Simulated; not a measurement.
Ca3LaSi8: molecular dynamics (part 1 of 5)

- system: Ca3LaSi8 (disordered cell, 24 atoms in the cell)
- method: DFT PBE, scalar-relativistic, plane waves, PAW, no spin polarisation

The structure derives from a Materials Project entry. It belongs to a series of runs on one base structure; here: melt, thermostat set to 2760 K. Figures and captions count atoms from 1; the log counts them from 0 in places.

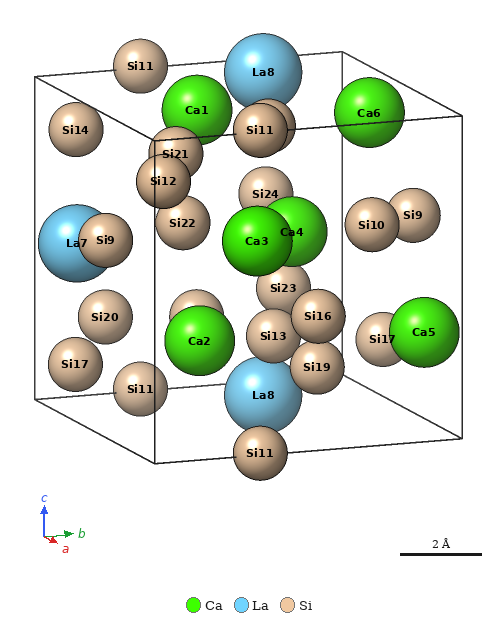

**Figure 1.** The structure as given in the input (spheres-only view of the cell of the calculation, seen slightly off an axis; atoms are numbered from 1 in the order of the input).

The input
```yaml
crystal:
  lattice:
    - [8.1867435928, 0.0, 0.0]
    - [0.0, 8.1867435928, 0.0]
    - [0.0, 0.0, 8.1867435928]
  atoms:
    - { symbol: Ca, position: [0.3496474257, 0.3912776968, -0.0642510026] }
    - { symbol: Ca, position: [0.5922980336, 0.3054740079, 0.2762939789] }
    - { symbol: Ca, position: [0.9272427305, 0.3623930331, 0.647056903] }
    - { symbol: Ca, position: [0.5175133506, 0.6351872236, 0.5738456138] }
    - { symbol: Ca, position: [0.8414057833, 0.9385348653, 0.3027365488] }
    - { symbol: Ca, position: [0.5897829851, 0.8583106281, 0.9397819624] }
    - { symbol: La, position: [0.274006944, 0.0305047757, 0.5359051184] }
    - { symbol: La, position: [0.0640259361, 0.7174578987, 0.9708602385] }
    - { symbol: Si, position: [0.6266749992, -0.0138807845, 0.6187614779] }
    - { symbol: Si, position: [0.8288537726, 0.7738354143, 0.646426989] }
    - { symbol: Si, position: [-0.0102277594, 0.3476718281, 0.0036108797] }
    - { symbol: Si, position: [-0.064987887, 0.0543021083, 0.8571073142] }
    - { symbol: Si, position: [0.3900897941, 0.6241422231, 0.2262613967] }
    - { symbol: Si, position: [0.2542645609, 1.0351603083, 0.8840989087] }
    - { symbol: Si, position: [0.7213393938, 0.478330305, 0.953551632] }
    - { symbol: Si, position: [0.872353379, 0.5816934847, 0.3863482487] }
    - { symbol: Si, position: [0.3004222581, 1.0150452296, 0.1673304242] }
    - { symbol: Si, position: [0.1431847388, 0.4706378352, 0.2484760223] }
    - { symbol: Si, position: [0.6939772384, 0.6478738913, 0.1883927199] }
    - { symbol: Si, position: [0.0894247764, 0.1946263188, 0.2585077879] }
    - { symbol: Si, position: [0.67676879, 0.1951153836, 0.8811378634] }
    - { symbol: Si, position: [0.5399382397, 0.2712906501, 0.6340286484] }
    - { symbol: Si, position: [0.1411536179, 0.7535892214, 0.3154810055] }
    - { symbol: Si, position: [0.1093891838, 0.7085943411, 0.6040450037] }
basis:
  ecutwfc: 420
kpoints:
  mp_grid: { grid: [1, 1, 1] }
hamiltonian:
  xc: pbe
scf:
  occupations: { method: gaussian, width: 0.1 }
  convergence: { dr2_threshold: 1.0e-06 }
output:
  forces: true
  stress: true
  eigenvalues: true
md:
  timestep: 3.0
  n_steps: 240
  ensemble: nvt_langevin
  friction: 0.04
  temperature: 2760
  initial_velocities: maxwell_boltzmann
  seed: 412943
```

Command:
```bash
dft run input.yaml --threads 8 --pin off --max-ram 14336MiB --backend cpu --events-out ev --progress --plain --runs-dir out
```

What the program printed
```
Warning: md: disabling space-group detection — thermal motion breaks the input geometry's symmetry, so no spatial operation reduces the k-mesh or symmetrises the density; time reversal is kept, so that k and −k are solved as one point where they differ and the mesh holds both, and exact exchange and, on two spinor components, a DFT+U term hold to it where the run has them: on two components no moment then forms, and a state that bears one, which a typed moment (crystal.atoms[].spin; refused beside efield: under a hybrid functional) reaches, can lie lower, under hf by electronvolts; crystal.symmetry.detect: false (a key that needs symmetry detection or time reversal refuses this as the deck is read) with time_reversal: false beside it drops time reversal too
Warning: scf.convergence.dr2_threshold = 1e-6 eV is looser than this run's default, which is 1e-7 eV or tighter. The error in the forces grows as the threshold's square root, so leave the key out unless less accurate forces are enough
Warning: output.stress: scf.convergence.dr2_threshold = 1e-6 eV is looser than the 2.4e-9 eV advised for a printed stress (1e-10 eV for each atom of the cell: 24). What an SCF threshold leaves in a stress goes as its square root, and in the free energy as the threshold itself, and one threshold admits the most on a small cell: of the crystals measured, under no hybrid functional and no lock of the moments, on runs that ended without the residual-converged pass, on stresses that held no estimate of that error, the worst erred by over 100 MPa in a component at 1e-7 eV an atom and by under 5 at 1e-10. Set scf.convergence.dr2_threshold to 2.4e-9 eV or tighter. The threshold is an SCF's pass mark: one that does not reach it within its budget of iterations ends unconverged, or closes short of it on a stop that the run arms, and scf.convergence.dr2_threshold's page says what that costs each kind of run
Engine: dft, aarch64-unknown-linux-gnu
Pseudopotentials: kind: paw
Pseudopotential: Ca, paw, valence charge 10, recommended cutoff 420 eV (normal), Ca.paw
Pseudopotential: La, paw, valence charge 11, recommended cutoff 420 eV (normal), La.paw
Pseudopotential: Si, paw, valence charge 4, recommended cutoff 420 eV (normal), Si.paw
Functional definition: PBE
  parameter kappa = 0.804
  parameter beta = 0.06672455060314922
  exchange = pbe_x(kappa = kappa, mu = beta*pi^2/3)
  correlation = pbe_c(beta = beta)
Crystal: 24 atoms, lattice volume = 548.698 Å³
Basis set: ecut = 420 eV, 10827 PW (Γ), exchange–correlation on 120×120×120 points (8 copies of the dense FFT grid, shifted against one another)
Bands: 97, of which v1, the nominal top of the filled ones, is band 73 counted from 1 (72 counted from 0)
Symmetry: 1 space group operations
k-points: 1
Non-local potential: Ca, projectors of the file, l = 0: 3, l = 1: 2, l = 2: 2
Non-local potential: La, projectors of the file, l = 0: 3, l = 1: 2, l = 2: 2, l = 3: 3
Non-local potential: Si, projectors of the file, l = 0: 2, l = 1: 2, l = 2: 2
PAW form: soft (Blöchl's): semilocal exchange-correlation on the pseudo side does not see the compensation charge
PAW one-centre angular grid: Ca, 110 points (default); XC on 64 Gauss nodes
PAW one-centre angular grid: La, 590 points (default); XC on 64 Gauss nodes
PAW one-centre angular grid: Si, 110 points (default); XC on 64 Gauss nodes
Initial density: superposition of atomic densities (neutral atoms: chi_scale 0, normalization atom), corrected by the library's trained network
Initial wavefunctions: pseudopotential atomic-orbital guess
Functional: x = pbe(κ = 0.804, μ = 0.2195149727645171), c = pbe(β = 0.06672455060314922)
SCF iter   1: F=—  HF=-33578.419873 eV  |F-HF|=—  |Δ(HF+E_count)|=         —  Δρ=8.91e-3  dr2=1.72e0  ethr=1.77e-3  ⟨swp⟩=10.0  Hψ=554  notcnv=0
preconditioner: auto → Resta (q_TF=auto, 2.188 Å⁻¹)  ε∞=7.0  [insulator: Δε(μ)=0.439 eV  Ē_g=5.881 eV  σ=0.100 eV  W_gap=1.00  n_scr=92 (ndim 8)  ℏωp=14.4 eV  f_vac=0.000  D(μ)=0.18/eV (n_scr^D=0)  ε∞_Penn≈7.0]
SCF iter   2: F=—  HF=-33578.151138 eV  |F-HF|=—  |Δ(HF+E_count)|=   2.69e-1  Δρ=4.48e-3  dr2=2.31e-1  ethr=1.18e-3  ⟨swp⟩=2.0  Hψ=127  notcnv=0  defer=19
SCF iter   3: F=—  HF=-33578.108181 eV  |F-HF|=—  |Δ(HF+E_count)|=   4.30e-2  Δρ=1.62e-3  dr2=3.07e-2  ethr=1.58e-4  ⟨swp⟩=2.0  Hψ=105  notcnv=0  defer=19
SCF iter   4: F=—  HF=-33578.105674 eV  |F-HF|=—  |Δ(HF+E_count)|=   2.51e-3  Δρ=5.03e-4  dr2=3.68e-3  ethr=2.11e-5  ⟨swp⟩=2.0  Hψ=143  notcnv=0  defer=19
SCF iter   5: F=—  HF=-33578.105852 eV  |F-HF|=—  |Δ(HF+E_count)|=   1.78e-4  Δρ=1.91e-4  dr2=5.72e-4  ethr=2.52e-6  ⟨swp⟩=2.0  Hψ=106  notcnv=0  defer=19
SCF iter   6: F=—  HF=-33578.106535 eV  |F-HF|=—  |Δ(HF+E_count)|=   6.83e-4  Δρ=7.40e-5  dr2=9.21e-5  ethr=3.92e-7  ⟨swp⟩=2.0  Hψ=139  notcnv=0  defer=19
SCF iter   7: F=—  HF=-33578.106547 eV  |F-HF|=—  |Δ(HF+E_count)|=   1.26e-5  Δρ=2.59e-5  dr2=1.27e-5  ethr=6.31e-8  ⟨swp⟩=2.0  Hψ=146  notcnv=0  defer=19
SCF iter   8: F=—  HF=-33578.106550 eV  |F-HF|=—  |Δ(HF+E_count)|=   3.09e-6  Δρ=1.13e-5  dr2=2.75e-6  ethr=8.73e-9  ⟨swp⟩=2.0  Hψ=110  notcnv=0  defer=19
SCF iter   9: F=-33578.106551 eV  HF=-33578.106551 eV  |F-HF|=8.94e-8  |Δ(HF+E_count)|=   2.85e-7  Δρ=3.99e-6  dr2=2.80e-7  ethr=6.85e-10  ⟨swp⟩=13.0  Hψ=571  notcnv=0
SCF 1 converged in 9 iterations: F = -33578.106551 eV  dr2 = 2.80e-7
  greatest PAW one-centre occupation: 0.995 electrons in one spin orbital (limit 2), on the Ca atom at site 4 (counted from 0), in its partial waves of l = 0
md step     0: t =     0.00 fs  T =  2645.0 K  F+E_penalty+E_count = -33578.10655056 eV  E_kin = 8.205425 eV  P_inst = 2.9808 GPa  (9 SCF iters)
Initial density: handed on by an earlier stage of this run
Initial wavefunctions: those handed on with the density
iter 1 solved again at ethr=9.16e-5 eV; its pass at ethr=3.10e-3 eV (dr2=1.34e-1 eV) is discarded
SCF iter   1: F=—  HF=-33578.015377 eV  |F-HF|=—  |Δ(HF+E_count)|=         —  Δρ=3.28e-3  dr2=1.35e-1  ethr=9.16e-5  ⟨swp⟩=1.0  Hψ=587  notcnv=0
preconditioner: auto → Resta (q_TF=auto, 2.188 Å⁻¹)  ε∞=7.1  [insulator: Δε(μ)=0.344 eV  Ē_g=5.795 eV  σ=0.100 eV  W_gap=0.99  n_scr=92 (ndim 8)  ℏωp=14.4 eV  f_vac=0.000  D(μ)=1.17/eV (n_scr^D=0)  ε∞_Penn≈7.1]
SCF iter   2: F=—  HF=-33577.987963 eV  |F-HF|=—  |Δ(HF+E_count)|=   2.74e-2  Δρ=1.66e-3  dr2=2.69e-2  ethr=9.16e-5  ⟨swp⟩=3.0  Hψ=167  notcnv=0
SCF iter   3: F=—  HF=-33577.981613 eV  |F-HF|=—  |Δ(HF+E_count)|=   6.35e-3  Δρ=3.63e-4  dr2=1.28e-3  ethr=1.84e-5  ⟨swp⟩=2.0  Hψ=127  notcnv=0
SCF iter   4: F=—  HF=-33577.981512 eV  |F-HF|=—  |Δ(HF+E_count)|=   1.01e-4  Δρ=1.25e-4  dr2=2.35e-4  ethr=8.75e-7  ⟨swp⟩=2.0  Hψ=162  notcnv=0
SCF iter   5: F=—  HF=-33577.982189 eV  |F-HF|=—  |Δ(HF+E_count)|=   6.77e-4  Δρ=4.32e-5  dr2=2.51e-5  ethr=1.61e-7  ⟨swp⟩=2.0  Hψ=113  notcnv=0
SCF iter   6: F=—  HF=-33577.982189 eV  |F-HF|=—  |Δ(HF+E_count)|=   5.51e-7  Δρ=1.31e-5  dr2=2.19e-6  ethr=1.72e-8  ⟨swp⟩=2.0  Hψ=165  notcnv=0
SCF iter   7: F=-33577.982189 eV  HF=-33577.982190 eV  |F-HF|=2.37e-7  |Δ(HF+E_count)|=   4.05e-7  Δρ=5.20e-6  dr2=4.62e-7  ethr=6.85e-10  ⟨swp⟩=9.0  Hψ=456  notcnv=0
SCF 2 converged in 7 iterations: F = -33577.982189 eV  dr2 = 4.62e-7
[... from here on the iterations of each SCF are left out, up to the last one ...]
md step     1: t =     3.00 fs  T =  3093.0 K  F+E_penalty+E_count = -33577.98218937 eV  E_kin = 9.595355 eV  P_inst = 3.3874 GPa  (7 SCF iters)
[... from here on the SCF iterations and repeated set-up lines of each step are left out, up to the last step ...]
SCF 3 converged in 7 iterations: F = -33577.514332 eV  dr2 = 6.48e-7
md step     2: t =     6.00 fs  T =  2520.0 K  F+E_penalty+E_count = -33577.51433153 eV  E_kin = 7.817790 eV  P_inst = 3.4665 GPa  (7 SCF iters)
SCF 4 converged in 7 iterations: F = -33576.850981 eV  dr2 = 6.29e-7
md step     3: t =     9.00 fs  T =  2803.4 K  F+E_penalty+E_count = -33576.85098058 eV  E_kin = 8.696858 eV  P_inst = 4.2223 GPa  (7 SCF iters)
SCF 5 converged in 7 iterations: F = -33576.057170 eV  dr2 = 6.39e-7
md step     4: t =    12.00 fs  T =  2451.1 K  F+E_penalty+E_count = -33576.05716999 eV  E_kin = 7.603861 eV  P_inst = 4.6718 GPa  (7 SCF iters)
SCF 6 converged in 6 iterations: F = -33575.156779 eV  dr2 = 4.89e-7
md step     5: t =    15.00 fs  T =  2385.7 K  F+E_penalty+E_count = -33575.15677923 eV  E_kin = 7.400874 eV  P_inst = 5.3464 GPa  (6 SCF iters)
SCF 7 converged in 6 iterations: F = -33574.390283 eV  dr2 = 3.18e-7
md step     6: t =    18.00 fs  T =  1823.1 K  F+E_penalty+E_count = -33574.39028251 eV  E_kin = 5.655780 eV  P_inst = 5.6006 GPa  (6 SCF iters)
SCF 8 converged in 5 iterations: F = -33573.952570 eV  dr2 = 9.88e-7
md step     7: t =    21.00 fs  T =  1847.3 K  F+E_penalty+E_count = -33573.95256973 eV  E_kin = 5.730878 eV  P_inst = 5.9283 GPa  (5 SCF iters)
SCF 9 converged in 6 iterations: F = -33573.801882 eV  dr2 = 5.25e-7
md step     8: t =    24.00 fs  T =  1740.3 K  F+E_penalty+E_count = -33573.80188194 eV  E_kin = 5.398712 eV  P_inst = 5.9386 GPa  (6 SCF iters)
SCF 10 converged in 6 iterations: F = -33573.758311 eV  dr2 = 5.58e-7
md step     9: t =    27.00 fs  T =  2259.1 K  F+E_penalty+E_count = -33573.75831064 eV  E_kin = 7.008246 eV  P_inst = 6.2306 GPa  (6 SCF iters)
SCF 11 converged in 7 iterations: F = -33573.599912 eV  dr2 = 4.24e-7
md step    10: t =    30.00 fs  T =  2443.7 K  F+E_penalty+E_count = -33573.59991223 eV  E_kin = 7.580969 eV  P_inst = 6.3070 GPa  (7 SCF iters)
SCF 12 converged in 6 iterations: F = -33573.429548 eV  dr2 = 3.91e-7
md step    11: t =    33.00 fs  T =  2057.8 K  F+E_penalty+E_count = -33573.42954837 eV  E_kin = 6.383664 eV  P_inst = 6.0021 GPa  (6 SCF iters)
SCF 13 converged in 6 iterations: F = -33573.332751 eV  dr2 = 2.37e-7
md step    12: t =    36.00 fs  T =  1827.3 K  F+E_penalty+E_count = -33573.33275144 eV  E_kin = 5.668659 eV  P_inst = 5.7585 GPa  (6 SCF iters)
SCF 14 converged in 6 iterations: F = -33573.245083 eV  dr2 = 1.74e-7
md step    13: t =    39.00 fs  T =  1669.9 K  F+E_penalty+E_count = -33573.24508332 eV  E_kin = 5.180337 eV  P_inst = 5.5592 GPa  (6 SCF iters)
SCF 15 converged in 6 iterations: F = -33573.236704 eV  dr2 = 3.54e-7
md step    14: t =    42.00 fs  T =  1763.7 K  F+E_penalty+E_count = -33573.23670440 eV  E_kin = 5.471341 eV  P_inst = 5.4062 GPa  (6 SCF iters)
SCF 16 converged in 6 iterations: F = -33573.253983 eV  dr2 = 3.22e-7
md step    15: t =    45.00 fs  T =  2121.5 K  F+E_penalty+E_count = -33573.25398309 eV  E_kin = 6.581315 eV  P_inst = 5.3763 GPa  (6 SCF iters)
SCF 17 converged in 6 iterations: F = -33573.270850 eV  dr2 = 2.63e-7
md step    16: t =    48.00 fs  T =  2103.4 K  F+E_penalty+E_count = -33573.27085016 eV  E_kin = 6.525267 eV  P_inst = 5.1563 GPa  (6 SCF iters)
SCF 18 converged in 6 iterations: F = -33573.343208 eV  dr2 = 3.59e-7
md step    17: t =    51.00 fs  T =  2218.6 K  F+E_penalty+E_count = -33573.34320762 eV  E_kin = 6.882566 eV  P_inst = 5.0636 GPa  (6 SCF iters)
SCF 19 converged in 6 iterations: F = -33573.432356 eV  dr2 = 2.78e-7
md step    18: t =    54.00 fs  T =  2743.5 K  F+E_penalty+E_count = -33573.43235561 eV  E_kin = 8.510980 eV  P_inst = 5.2355 GPa  (6 SCF iters)
SCF 20 converged in 6 iterations: F = -33573.400711 eV  dr2 = 7.29e-7
md step    19: t =    57.00 fs  T =  2779.9 K  F+E_penalty+E_count = -33573.40071140 eV  E_kin = 8.624068 eV  P_inst = 5.2080 GPa  (6 SCF iters)
SCF 21 converged in 7 iterations: F = -33573.327046 eV  dr2 = 5.80e-7
md step    20: t =    60.00 fs  T =  2473.3 K  F+E_penalty+E_count = -33573.32704574 eV  E_kin = 7.672692 eV  P_inst = 5.0924 GPa  (7 SCF iters)
SCF 22 converged in 6 iterations: F = -33573.350346 eV  dr2 = 3.67e-7
md step    21: t =    63.00 fs  T =  2292.3 K  F+E_penalty+E_count = -33573.35034644 eV  E_kin = 7.111146 eV  P_inst = 5.0257 GPa  (6 SCF iters)
SCF 23 converged in 6 iterations: F = -33573.442978 eV  dr2 = 3.17e-7
md step    22: t =    66.00 fs  T =  2588.7 K  F+E_penalty+E_count = -33573.44297774 eV  E_kin = 8.030823 eV  P_inst = 5.1702 GPa  (6 SCF iters)
SCF 24 converged in 6 iterations: F = -33573.497753 eV  dr2 = 6.77e-7
md step    23: t =    69.00 fs  T =  2355.0 K  F+E_penalty+E_count = -33573.49775306 eV  E_kin = 7.305667 eV  P_inst = 5.0070 GPa  (6 SCF iters)
SCF 25 converged in 6 iterations: F = -33573.498431 eV  dr2 = 5.20e-7
md step    24: t =    72.00 fs  T =  1710.5 K  F+E_penalty+E_count = -33573.49843051 eV  E_kin = 5.306502 eV  P_inst = 4.6834 GPa  (6 SCF iters)
SCF 26 converged in 6 iterations: F = -33573.438221 eV  dr2 = 8.60e-7
md step    25: t =    75.00 fs  T =  1773.0 K  F+E_penalty+E_count = -33573.43822124 eV  E_kin = 5.500258 eV  P_inst = 4.8973 GPa  (6 SCF iters)
SCF 27 converged in 6 iterations: F = -33573.458142 eV  dr2 = 2.52e-7
md step    26: t =    78.00 fs  T =  1618.0 K  F+E_penalty+E_count = -33573.45814166 eV  E_kin = 5.019507 eV  P_inst = 4.9767 GPa  (6 SCF iters)
SCF 28 converged in 6 iterations: F = -33573.679352 eV  dr2 = 6.36e-7
md step    27: t =    81.00 fs  T =  1802.7 K  F+E_penalty+E_count = -33573.67935220 eV  E_kin = 5.592259 eV  P_inst = 5.1690 GPa  (6 SCF iters)
SCF 29 converged in 6 iterations: F = -33573.934957 eV  dr2 = 2.60e-7
md step    28: t =    84.00 fs  T =  1819.4 K  F+E_penalty+E_count = -33573.93495739 eV  E_kin = 5.644098 eV  P_inst = 5.2505 GPa  (6 SCF iters)
SCF 30 converged in 6 iterations: F = -33574.145046 eV  dr2 = 4.02e-7
md step    29: t =    87.00 fs  T =  2188.8 K  F+E_penalty+E_count = -33574.14504640 eV  E_kin = 6.790131 eV  P_inst = 5.4951 GPa  (6 SCF iters)
SCF 31 converged in 7 iterations: F = -33574.305469 eV  dr2 = 5.06e-7
md step    30: t =    90.00 fs  T =  2469.2 K  F+E_penalty+E_count = -33574.30546947 eV  E_kin = 7.660176 eV  P_inst = 5.6528 GPa  (7 SCF iters)
SCF 32 converged in 6 iterations: F = -33574.364315 eV  dr2 = 4.37e-7
md step    31: t =    93.00 fs  T =  2769.0 K  F+E_penalty+E_count = -33574.36431545 eV  E_kin = 8.590108 eV  P_inst = 5.8552 GPa  (6 SCF iters)
SCF 33 converged in 6 iterations: F = -33574.175629 eV  dr2 = 2.51e-7
md step    32: t =    96.00 fs  T =  2958.4 K  F+E_penalty+E_count = -33574.17562895 eV  E_kin = 9.177748 eV  P_inst = 6.1192 GPa  (6 SCF iters)
SCF 34 converged in 6 iterations: F = -33573.727407 eV  dr2 = 2.02e-7
md step    33: t =    99.00 fs  T =  2677.2 K  F+E_penalty+E_count = -33573.72740745 eV  E_kin = 8.305344 eV  P_inst = 6.2564 GPa  (6 SCF iters)
SCF 35 converged in 6 iterations: F = -33573.066934 eV  dr2 = 2.82e-7
md step    34: t =   102.00 fs  T =  2162.3 K  F+E_penalty+E_count = -33573.06693403 eV  E_kin = 6.707903 eV  P_inst = 6.3575 GPa  (6 SCF iters)
SCF 36 converged in 6 iterations: F = -33572.376898 eV  dr2 = 2.89e-7
```

Run time: the PBE dynamics run behind this (24 atoms in its input) took 4.3 min on 8 threads of Arm Neoverse V1, with a peak memory of 0.65 GiB. The host was shared, and the program was a development build.
